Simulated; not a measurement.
# C₂H₅F₃OSi: a spread of methods and bases, part 2 of 2

Gaussian basis; the settings change from run to run.

## Step 8: PBE0/cc-pVDZ

Options: a grid of angular degree 23, D4 dispersion.

File in.yaml:

```yaml
crystal:
  periodic: [false, false, false]
  atoms:
    - {symbol: F, position_ang: [-1.629256, -1.251227, 2.068367]}
    - {symbol: C, position_ang: [-1.281228, -1.142209, 0.778323]}
    - {symbol: F, position_ang: [-2.377025, -0.831675, 0.084972]}
    - {symbol: F, position_ang: [-0.865052, -2.339817, 0.365401]}
    - {symbol: C, position_ang: [-0.203920, -0.088300, 0.638058]}
    - {symbol: O, position_ang: [0.154419, 0.021234, -0.702133]}
    - {symbol: Si, position_ang: [1.312919, 1.058287, -1.253503]}
    - {symbol: H, position_ang: [-0.613623, 0.847555, 1.037502]}
    - {symbol: H, position_ang: [0.636650, -0.399770, 1.270315]}
    - {symbol: H, position_ang: [1.381241, 0.852681, -2.715419]}
    - {symbol: H, position_ang: [0.941904, 2.462225, -0.928432]}
    - {symbol: H, position_ang: [2.619870, 0.755816, -0.609451]}
basis:
  gaussian: {orbitals: cc-pVDZ, final_grid: {core_spheres: 8, valence_spheres: 7, degree: 23}}
hamiltonian: {xc: {name: PBE0}, dispersion: d4}
output: {forces: true}
```

Run with:

```sh
$ dft run in.yaml --threads 4 --pin off --events-out ev --progress --plain --max-ram 11315MiB
```

The program printed:

```text
Functional definition: PBE0
  name "PBE0"
  cite "Adamo & Barone, J. Chem. Phys. 110, 6158 (1999) doi:10.1063/1.478522"
  cite "Perdew, Burke & Ernzerhof, Phys. Rev. Lett. 77, 3865 (1996) doi:10.1103/PhysRevLett.77.3865"
  parent pbe
  parameter a = 0.25
  parameter kappa = 0.804
  parameter beta = 0.06672455060314922
  exchange = (1 - a)*pbe_x(kappa = kappa, mu = beta*pi^2/3) + a*exact_x
  correlation = pbe_c(beta = beta)
1169 factors; integrals over basis functions are off by at most 1.0e-3 eV
mean field evaluation 1: about -20211.7353 eV, gradient 5.0e1 eV
mean field evaluation 2: about -20207.8095 eV, gradient 6.9e1 eV
mean field evaluation 4: about -20215.8675 eV, gradient 2.7e0 eV
mean field evaluation 8: about -20216.1970 eV, gradient 2.1e-1 eV
mean field evaluation 16: about -20216.1970 eV, gradient 8.5e-5 eV
mean field -20216.19704316 eV, -742.9315383058 hartree, gradient 8.5e-5 eV, S^2 0.000000; 0 other end points of the search recorded, 0 dependent functions left out
the calculation of the forces begins
reference -20216.19706490 eV, -742.9315391045 hartree; 33, 33 occupied and 94, 94 virtual orbitals, 1169 factors
Total energy: -20216.39551959 eV, -742.9388321800 hartree
Atom 0 at    -1.629256    -1.251227     2.068367 Å, force    -0.037774    -0.004462     0.179388 eV/Å
Atom 1 at    -1.281228    -1.142209     0.778323 Å, force     0.135936     0.127670    -0.045138 eV/Å
Atom 2 at    -2.377025    -0.831675     0.084972 Å, force    -0.140779     0.065271    -0.104888 eV/Å
Atom 3 at    -0.865052    -2.339817     0.365401 Å, force     0.080943    -0.156343    -0.063726 eV/Å
Atom 4 at    -0.203920    -0.088300     0.638058 Å, force    -0.173157    -0.191166    -0.094586 eV/Å
Atom 5 at     0.154419     0.021234    -0.702133 Å, force    -0.890153    -0.829585     0.249201 eV/Å
Atom 6 at     1.312919     1.058287    -1.253503 Å, force     0.735936     0.664106    -0.324516 eV/Å
Atom 7 at    -0.613623     0.847555     1.037502 Å, force    -0.091990     0.233105     0.123727 eV/Å
Atom 8 at     0.636650    -0.399770     1.270315 Å, force     0.205440    -0.062776     0.179369 eV/Å
Atom 9 at     1.381241     0.852681    -2.715419 Å, force     0.005249    -0.038549    -0.234413 eV/Å
Atom 10 at     0.941904     2.462225    -0.928432 Å, force    -0.055317     0.239347     0.041120 eV/Å
Atom 11 at     2.619870     0.755816    -0.609451 Å, force     0.225667    -0.046617     0.094461 eV/Å
Dipole moment:     0.344182     0.357966     0.081900 e Å
```

Run time: 0.65 s. Hardware: 4 threads of AMD EPYC 9R45, shared host.

Largest force 1.242 eV/Å, dipole 2.42 D.

## Step 9: CCSD(T)/6-31++G**

Set apart from the defaults: density fitting with def2-universal-jkfit, high accuracy.

in.yaml: that of step 8 with these lines changed.

```diff
@@ -16,4 +16,5 @@
 basis:
-  gaussian: {orbitals: cc-pVDZ, final_grid: {core_spheres: 8, valence_spheres: 7, degree: 23}}
-hamiltonian: {xc: {name: PBE0}, dispersion: d4}
-output: {forces: true}
+  gaussian: {orbitals: "6-31++G**", fitting: {mean_field: def2-universal-jkfit}}
+hamiltonian: {xc: {name: HF}}
+correlation: {method: ccsd_t}
+accuracy: high
```

Same command.

The program printed:

```text
Functional definition: HF
  name "HF"
  cite "Fock, Z. Phys. 61, 126 (1930) doi:10.1007/BF01340294"
  parent pbe
  exchange = exact_x
  correlation = 0
676 factors; integrals over basis functions are off by at most 3.3e-1 eV
mean field evaluation 1: about -20153.3489 eV, gradient 4.9e1 eV
mean field evaluation 2: about -20156.9397 eV, gradient 2.8e1 eV
mean field evaluation 4: about -20158.2793 eV, gradient 1.1e0 eV
mean field evaluation 8: about -20158.2830 eV, gradient 2.4e-8 eV
mean field -20158.28304673 eV, -740.8032381925 hartree, gradient 2.4e-8 eV, S^2 0.000000; 0 other end points of the search recorded, 0 dependent functions left out
11 core orbitals not correlated: weight in the atoms' cores, before any rotation towards them, 1.000 or more for the frozen orbitals, at most 0.000 for the correlated occupied ones
reference -20158.28304673 eV, -740.8032381925 hartree; 22, 22 occupied and 134, 134 virtual orbitals, 676 factors
second order -29.11867656 eV of doubles, -0.00000000 eV of singles
cycle   1  -29.22833082 eV  change   -1.1e-1 eV  update   1.3e-1
cycle   2  -30.00024385 eV  change   -7.7e-1 eV  update   3.6e-2
cycle   3  -30.17917505 eV  change   -1.8e-1 eV  update   1.8e-2
cycle   4  -30.17210121 eV  change    7.1e-3 eV  update   3.3e-3
cycle   5  -30.16970516 eV  change    2.4e-3 eV  update   1.4e-3
cycle   6  -30.17030599 eV  change   -6.0e-4 eV  update   3.9e-4
cycle   7  -30.17016764 eV  change    1.4e-4 eV  update   1.5e-4
cycle   8  -30.17004878 eV  change    1.2e-4 eV  update   4.4e-5
cycle   9  -30.17006785 eV  change   -1.9e-5 eV  update   1.5e-5
cycle  10  -30.17007952 eV  change   -1.2e-5 eV  update   5.4e-6
cycle  11  -30.17007516 eV  change    4.4e-6 eV  update   2.1e-6
cycle  12  -30.17007689 eV  change   -1.7e-6 eV  update   8.5e-7
cycle  13  -30.17007718 eV  change   -2.9e-7 eV  update   3.0e-7
cycle  14  -30.17007736 eV  change   -1.8e-7 eV  update   1.3e-7
cycle  15  -30.17007749 eV  change   -1.4e-7 eV  update   5.6e-8
cycle  16  -30.17007754 eV  change   -4.1e-8 eV  update   3.0e-8
cycle  17  -30.17007771 eV  change   -1.8e-7 eV  update   1.2e-7
cycle  18  -30.17007774 eV  change   -2.4e-8 eV  update   2.1e-8
cycle  19  -30.17007775 eV  change   -1.0e-8 eV  update   5.5e-9
cycle  20  -30.17007775 eV  change  -5.5e-10 eV  update   1.8e-9
perturbative correction -0.79513040 eV, -0.0292205033 hartree
Total energy: -20189.24825488 eV, -741.9411886030 hartree
```

Run time: 34 s. Hardware: 4 threads of AMD EPYC 9R45, shared host; peak memory 2.6 GiB.

T1 0.014.

## Step 10: wB97X/def2-SVPD

Set apart from the defaults: atoms shaken by 0.08 Å.

File in.yaml:

```yaml
crystal:
  periodic: [false, false, false]
  atoms:
    - {symbol: F, position_ang: [-1.641418, -1.297574, 2.109468]}
    - {symbol: C, position_ang: [-1.376714, -1.076094, 0.805180]}
    - {symbol: F, position_ang: [-2.350156, -0.876884, 0.118362]}
    - {symbol: F, position_ang: [-0.898032, -2.380884, 0.498370]}
    - {symbol: C, position_ang: [-0.205274, -0.161092, 0.606706]}
    - {symbol: O, position_ang: [0.159093, 0.100237, -0.748029]}
    - {symbol: Si, position_ang: [1.263485, 1.031349, -1.162769]}
    - {symbol: H, position_ang: [-0.596168, 0.780112, 0.936762]}
    - {symbol: H, position_ang: [0.525894, -0.430006, 1.296111]}
    - {symbol: H, position_ang: [1.339192, 0.836749, -2.832126]}
    - {symbol: H, position_ang: [0.892628, 2.433425, -1.002389]}
    - {symbol: H, position_ang: [2.565331, 0.779175, -0.616057]}
basis:
  gaussian: {orbitals: def2-SVPD}
hamiltonian: {xc: {name: wB97X}}
output: {forces: true}
```

The command is unchanged.

The program printed:

```text
Functional definition: wB97X
  name "wB97X"
  cite "Chai & Head-Gordon, J. Chem. Phys. 128, 084106 (2008) doi:10.1063/1.2834918"
  cite "Becke, J. Chem. Phys. 107, 8554 (1997) doi:10.1063/1.475007"
  parameter omega = 0.3/bohr
  parameter cx = 0.157706
  parameter cx1 = 0.726479
  parameter cx2 = 1.04760
  parameter cx3 = -5.70635
  parameter cx4 = 13.2794
  parameter css1 = -4.33879
  parameter css2 = 18.2308
  parameter css3 = -31.7430
  parameter css4 = 17.2901
  parameter cos1 = 2.37031
  parameter cos2 = -11.3995
  parameter cos3 = 6.58405
  parameter cos4 = -3.78132
  # The coefficients of nought are those of the uniform gas.
  exchange = spin_sum(e_x_unif_sr(omega)*poly(b97_u_x, 1 - cx, cx1, cx2, cx3, cx4)) + cx*exact_x_sr(omega)
      + exact_x_lr(omega)
  correlation = spin_sum(e_c_pw_same_spin*poly(b97_u_same, 1, css1, css2, css3, css4))
      + integral(e_c_pw_opposite_spin*poly(b97_u_opposite, 1, cos1, cos2, cos3, cos4))
1635 factors; their error is unknown
639 factors; integrals over basis functions are off by at most 1.5e-5 eV
mean field evaluation 1: about -20210.0352 eV, gradient 5.8e1 eV
mean field evaluation 2: about -20209.7043 eV, gradient 6.3e1 eV
mean field evaluation 4: about -20215.6759 eV, gradient 2.1e0 eV
mean field evaluation 8: about -20215.6826 eV, gradient 4.1e-2 eV
mean field evaluation 16: about -20215.7149 eV, gradient 2.0e-4 eV
mean field -20215.71488811 eV, -742.9138194342 hartree, gradient 3.4e-5 eV, S^2 0.000000; 0 other end points of the search recorded, 0 dependent functions left out
the calculation of the forces begins
reference -20215.71484163 eV, -742.9138177261 hartree; 33, 33 occupied and 163, 163 virtual orbitals, 1635 factors
Total energy: -20215.71484163 eV, -742.9138177261 hartree
Atom 0 at    -1.641418    -1.297574     2.109468 Å, force    -0.642543     1.657983     0.277439 eV/Å
Atom 1 at    -1.376714    -1.076094     0.805180 Å, force     6.416423    -5.059188     2.467429 eV/Å
Atom 2 at    -2.350156    -0.876884     0.118362 Å, force    -5.407657     1.542373    -3.042804 eV/Å
Atom 3 at    -0.898032    -2.380884     0.498370 Å, force    -0.169250     0.599832    -0.781064 eV/Å
Atom 4 at    -0.205274    -0.161092     0.606706 Å, force    -2.088229     2.144900    -1.620466 eV/Å
Atom 5 at     0.159093     0.100237    -0.748029 Å, force    -5.633105    -6.141482     3.797762 eV/Å
Atom 6 at     1.263485     1.031349    -1.162769 Å, force     4.809174     4.360407    -6.261920 eV/Å
Atom 7 at    -0.596168     0.780112     0.936762 Å, force    -0.326742     1.166588     0.848222 eV/Å
Atom 8 at     0.525894    -0.430006     1.296111 Å, force     2.117919    -0.912389     0.921029 eV/Å
Atom 9 at     1.339192     0.836749    -2.832126 Å, force     0.071565     0.251273     2.303825 eV/Å
Atom 10 at     0.892628     2.433425    -1.002389 Å, force    -0.101400     0.679528     0.415514 eV/Å
Atom 11 at     2.565331     0.779175    -0.616057 Å, force     0.953845    -0.289825     0.675035 eV/Å
Dipole moment:     0.105076     0.415813     0.289526 e Å
```

Run time: 3.4 s. Hardware: 4 threads of AMD EPYC 9R45, shared host; peak memory 0.85 GiB.

Largest force 9.158 eV/Å, dipole 2.49 D.

## Step 11: All runs side by side

```csv
level,charge,multiplicity,geometry,functions,energy (eV),time
r2SCAN/x2c-TZVPPall,0,1,relaxed,298,-20257.058,2.9 s
revPBE/def2-mTZVPP,-1,2,relaxed,186,-20230.066,1.2 s
RPA/def2-SVPD,0,1,shaken,196,-20182.512,2.1 s
HSE06/aug-cc-pVDZ,0,1,relaxed,210,-20216.759,2 s
B2PLYP/def2-SVP,0,3,shaken,127,-20168.104,4.6 s
RPA/def2-TZVP,-1,2,shaken,253,-20206.530,4.9 s
PBE0/cc-pVDZ,0,1,relaxed,127,-20216.396,0.65 s
CCSD(T)/6-31++G**,0,1,relaxed,167,-20189.248,34 s
wB97X/def2-SVPD,0,1,shaken,196,-20215.715,3.4 s
```

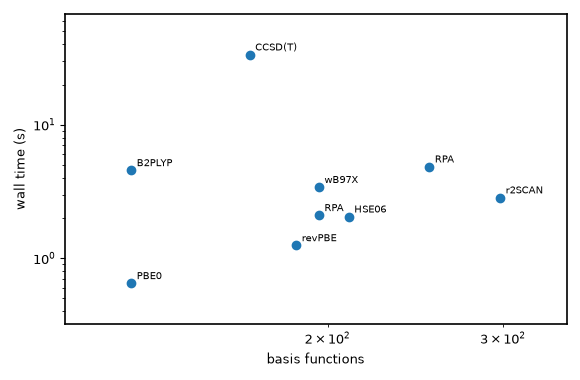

Wall time against the number of basis functions (shared host).

## Step 12: Outcome

What follows sums up all 2 parts.

| quantity | value |
| --- | --- |
| runs | 9 |
| quickest | PBE0/cc-pVDZ, 0.65 s |
| slowest | CCSD(T)/6-31++G**, 34 s |
| spread of total energies, same state and geometry | 67.8 eV |

In words: CCSD(T)/6-31++G** took 52 times as long as PBE0/cc-pVDZ. The jobs differ in tasks and options as well as level. Total energies at one charge and spin differ by 68 eV between levels, so only differences within one level mean anything. Some of these runs are scalar-relativistic and others not, which shifts the totals of all-electron atoms past neon by several eV an atom and more; core potentials, where a basis has them, take the core out of the total altogether. At the PBE0-D4/def2-TZVP geometry and in the same state, the sound runs without point charges leave forces up to 1.24 eV/Å (PBE0/cc-pVDZ), against 9.2 eV/Å where the atoms were moved.
